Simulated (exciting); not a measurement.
# X-ray absorption near the Se K edge of ZnSe from the Bethe–Salpeter equation

Stilleite (ZnSe) (space group F4̄3m, No. 216); a = 5.668 Å. The absorbing Se atom has four Zn at 2.45 Å as nearest neighbours. The all-electron program exciting solved the Bethe–Salpeter equation for the Se K edge on PBE bands, with 18 empty bands on 5 × 5 × 5 k-points and a Lorentzian half width of 1.17 eV. One curve leaves out the interaction between the excited electron and the core hole.

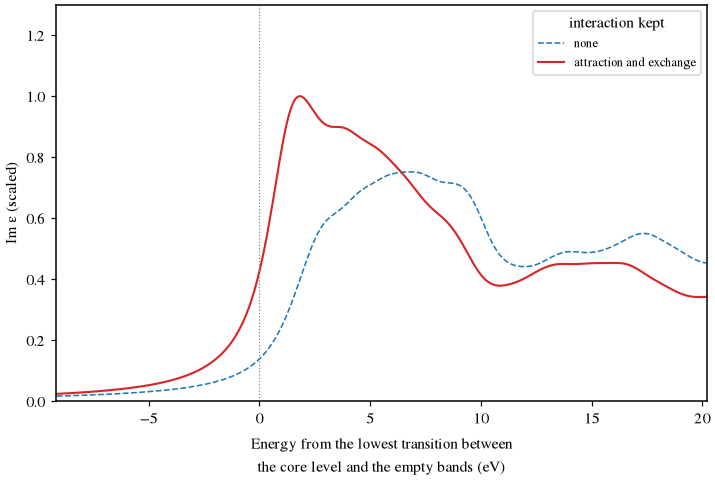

In the range drawn the curve without any interaction is highest at 6.8 eV, the one with the full interaction at 1.8 eV. Of the absorption drawn, the part below 3 eV rises from 13 to 27 %: the attraction between the electron and the hole moves weight down. The first bright line lies 0.3 eV above the plot's zero but 0.4 eV below the lowest transition that this mesh of k-points holds: the core hole attracts the electron, but whether it binds it this run doesn't tell. On 125 k-points such energies aren't converged. Small wiggles at higher energy come partly from the coarse mesh.

Unless a measurement is named, the values are calculated.

Wall times in the study that this comes from, which may hold more runs than are used here (exciting, PBE, LAPW, ZnSe, 2 atoms), on shared hosts:

| run | k-mesh | empty bands | hardware | runs | wall time |
| --- | --- | --- | --- | --- | --- |
| SCF | 4×4×4 | – | 2 MPI ranks of Arm Neoverse V1 | 2 | 16 to 18 s each |
| core-level BSE | 5×5×5 | 18 | 2 MPI ranks of Arm Neoverse V1 | 1 | 29 min |
| independent-particle core spectrum, from stored matrix elements | 5×5×5 | 18 | 2 threads of Arm Neoverse V1 | 1 | 3 s |

Each time is that of one step. Some steps read the files of earlier runs, which need not all be listed here.
